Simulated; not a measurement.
# MgPtCl4: what a guessed cell relaxes into, part 3 of 3

Where does this trial cell of MgPtCl4 go when cell and atoms are let free?

DFT PBE, scalar-relativistic, plane waves, PAW.

**5. Relaxation repeated from the relaxed cell**

File input.yaml:

```yaml
crystal:
  lattice:
    - [0.0, 4.0354082557, 4.0354082557]
    - [4.0354082557, 0.0, 4.0354082557]
    - [4.0354082557, 4.0354082557, 0.0]
  atoms:
    - { symbol: Mg, position: [0.0, 0.0, 0.0] }
    - { symbol: Pt, position: [0.75, 0.75, 0.75] }
    - { symbol: Cl, position: [0.8745613171, 0.3751462276, 0.3751462276] }
    - { symbol: Cl, position: [0.3751462276, 0.3751462276, 0.3751462276] }
    - { symbol: Cl, position: [0.3751462276, 0.8745613171, 0.3751462276] }
    - { symbol: Cl, position: [0.3751462276, 0.3751462276, 0.8745613171] }
basis:
  ecutwfc: 420
kpoints:
  mp_grid: { grid: [8, 8, 8] }
hamiltonian:
  xc: pbe
scf:
  occupations: { method: gaussian, width: 0.1 }
output:
  forces: true
  stress: true
  eigenvalues: true
  write_density: true
  write_potential: true
  elf: true
  volumetric_format: npy
relax:
  adjacent_minimum: "off"
  f_tol: 0.01
  max_steps: 80
  cell: { stress_tol: 0.05 }
```

Launch:

```sh
dft run input.yaml --threads 1 --pin off --max-ram 2048MiB --backend cpu --events-out ev --progress --plain --runs-dir out
```

The program printed, cut to the lines that bear on the results:

```text
Warning: RAYON_NUM_THREADS=1 ignored (pool sized by the plan → 1); use --threads N
[...]
Pseudopotentials: kind: paw
Pseudopotential: Mg, paw, valence charge 10, recommended cutoff 420 eV (normal), Mg.paw
Pseudopotential: Pt, paw, valence charge 18, recommended cutoff 420 eV (normal), Pt.paw
Pseudopotential: Cl, paw, valence charge 7, recommended cutoff 420 eV (normal), Cl.paw
Functional definition: PBE
[...]
Crystal: 6 atoms, lattice volume = 131.429 Å³
[...]
    - [4.0354082557, 0.0, 4.0354082557]
    - [4.0354082557, 4.0354082557, 0.0]
  atoms:
    - { symbol: Mg, position: [-2.5442610979916113e-17, -2.5442610979916113e-17, -2.5442610979916113e-17] }
    - { symbol: Pt, position: [0.75, 0.75, 0.75] }
    - { symbol: Cl, position: [0.874561317125, 0.375146227625, 0.37514622762500005] }
    - { symbol: Cl, position: [0.375146227625, 0.375146227625, 0.375146227625] }
    - { symbol: Cl, position: [0.375146227625, 0.874561317125, 0.37514622762500005] }
    - { symbol: Cl, position: [0.375146227625, 0.375146227625, 0.874561317125] }
```

Run time: 13 s. Hardware: 1 thread of AMD EPYC 9R14 (Zen 4), shared host; peak memory 0.48 GiB.

Relaxation path:

| step | energy from step 1 (eV/cell) | largest force component (eV/Å) | pressure (GPa) | volume (Å³) |
| --- | --- | --- | --- | --- |
| 1 | 0.0000 | 0.0025 | 0.04 | 131.43 |
| 2 | 0.0000 | 0.0025 | 0.04 | 131.43 |

Step 1 is the start. Step 2 repeats the geometry before it on a plane-wave basis chosen anew for that cell, so its energy need not be comparable with the rows above.

Lengths and angles in the start's conventional setting:

|  | before | after | change |
| --- | --- | --- | --- |
| a (Å) | 8.071 | 8.071 | 0.0 % |
| b (Å) | 8.071 | 8.071 | 0.0 % |
| c (Å) | 8.071 | 8.071 | 0.0 % |
| volume (Å³/atom) | 21.90 | 21.90 | 0.0 % |
| shortest distance (Å) | 2.850 | 2.850 | 0.0 % |
| space group (0.01 Å) | F-43m | F-43m | same |

The run keeps the 24 symmetry operations of the start, so it could not have lowered the symmetry.

The maps below are laid out on this run's own conventional cell (a, b, c = 8.071, 8.071, 8.071 Å).

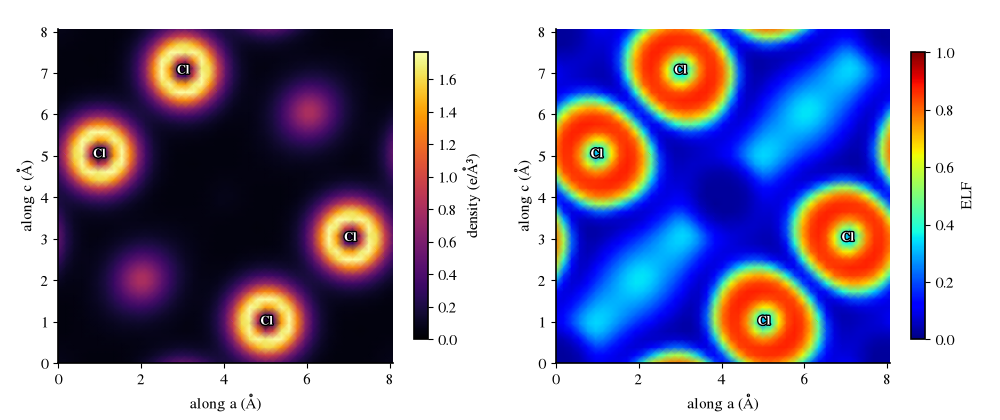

Density (left) and ELF (right) in a lattice plane of the grid's cell (edges 8.07 and 8.07 Å, at 0.125 of the third edge), which holds Cl. Only atoms in the plane are labelled. Both are smooth fields of the valence electrons: close to the nuclei they are not physical.

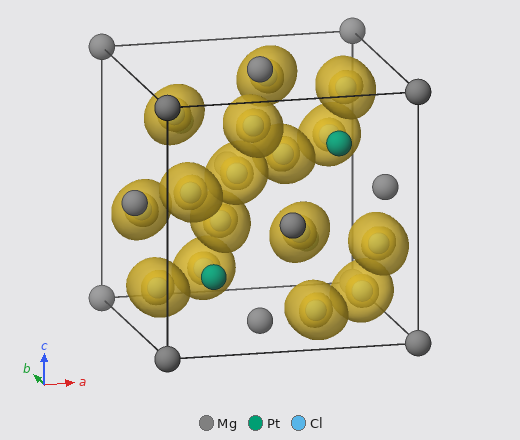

Surface of ELF = 0.82, drawn in one cell.

Maxima of ELF outside the ion cores: 0.88 in the shell around Cl, 0.8 Å from Cl.

**6. What came out**

What follows sums up all 3 parts. Changes of volume or cell count from the first structure of part 1.

| quantity | value |
| --- | --- |
| symmetry at the end (tolerance 0.05 Å) | space group F-43m (No. 216) |
| conventional cell | a = 8.071 Å, b = 8.071 Å, c = 8.071 Å, α = 90.00°, β = 90.00°, γ = 90.00° |
| volume | 21.90 Å³/atom |
| energy over the elements (uncorrected; H, N, O, F and Cl as molecules) | +0.62 eV/atom |
| gap on the mesh | none (metal) |

**Reading.** The space group F-43m (No. 216) is kept, and the volume per atom shrinks by 6.5 % from the first guess. The formation energy is positive, so the separate elements lie lower. No finished test with a distortion of lower symmetry is shown, so the end may be a saddle point. Spin-orbit coupling is left out for Pt. Other magnetic orders were not searched.
